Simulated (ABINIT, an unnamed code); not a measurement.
System: AlN, space group P6_3mc.

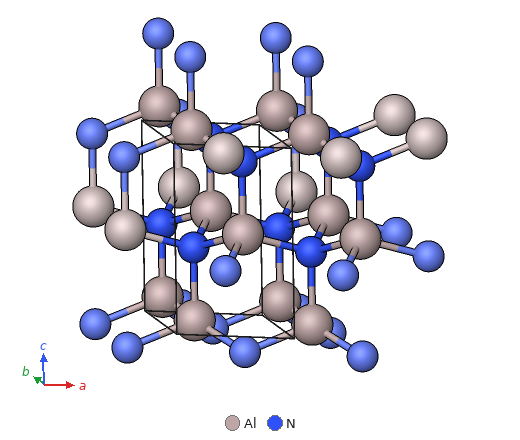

The structure (aluminium light grey, nitrogen blue). 2×2×1 cells are drawn. Some periodic images of atoms are drawn too.

Symmetry: P6_3mc, No. 186, hexagonal system. Conventional cell: a = 3.082 Å, b = 3.082 Å, c = 4.934 Å, α = 90.00°, β = 90.00°, γ = 120.00°. Nearest to Al lie 4 N at 1.87 to 1.88 Å. N has 4 Al at 1.87 to 1.88 Å nearest. Farther neighbours and most contacts between anions are not listed.

```xyz
4
Lattice="3.0822 0.0000 0.0000 -1.5411 2.6693 0.0000 0.0000 0.0000 4.9336" Properties=species:S:1:pos:R:3 pbc="T T T"
Al    0.0000    1.7795   -0.0048
Al    1.5411    0.8898    2.4620
N     0.0000    1.7795    1.8796
N     1.5411    0.8898    4.3464
```

Method: DFT LDA, scalar-relativistic, plane waves, PseudoDojo norm-conserving pseudopotentials (ABINIT 10.8.3). Run with cutoff 36 Ha, 9×9×4 k-mesh, nonlocal form spherical harmonics, fixed occupations, q point (0, 0, 0), field response on, tolvrs 1.00e-10.

The database entry behind the starting cell differs from later determinations by our own check (inner coordinate u about 0.002 short), so it need not match the best structure at ambient conditions.

What does the calculation give for the Born charge (rows field, columns displacement), before the sum rule?

Neutrality makes the Born charges add up to zero. The most electronegative element, N, alone carries negative charge. Symmetry leaves 2 kinds of site among the 4 atoms, and equivalent atoms share their principal values. Mean Born charge (rows field, columns displacement), before the sum rule: Al1 2.56, N3 -2.56 e.

Born charge (rows field, columns displacement), before the sum rule (e), principal values of the symmetric part by kind of site:

```csv
atom,atoms with these values,low,middle,high,mean
Al1,2,2.51,2.51,2.67,2.56
N3,2,-2.67,-2.51,-2.51,-2.56
```

In full for N3:

```
-2.51  0.00  0.00
 0.00 -2.51  0.00
 0.00  0.00 -2.67
```

Wall times in the study that this comes from, which may hold more runs than are used here (ABINIT, LDA, AlN, 4 atoms, k-mesh 9×9×4, cutoff 36 Ha), all on 8 MPI ranks of Arm Neoverse V1, shared host:

| run | wall time |
| --- | --- |
| single point | 4.5 s |
| zone-centre linear response | 1.8 min |

Each time is that of one step. Some steps read the files of earlier runs, which need not all be listed here.

[Host names and launcher messages were left out of these logs when they were recorded.]

[Logs are printed without paths, hosts, clocks, repeated set-up lines and the standing remarks that a program may print on its own settings, such as how far it seeks lower states.]

[Hosts, paths, dates, database ids (printed as entryN), source tags and the programs' standing remarks are cut or masked in the printed files.]
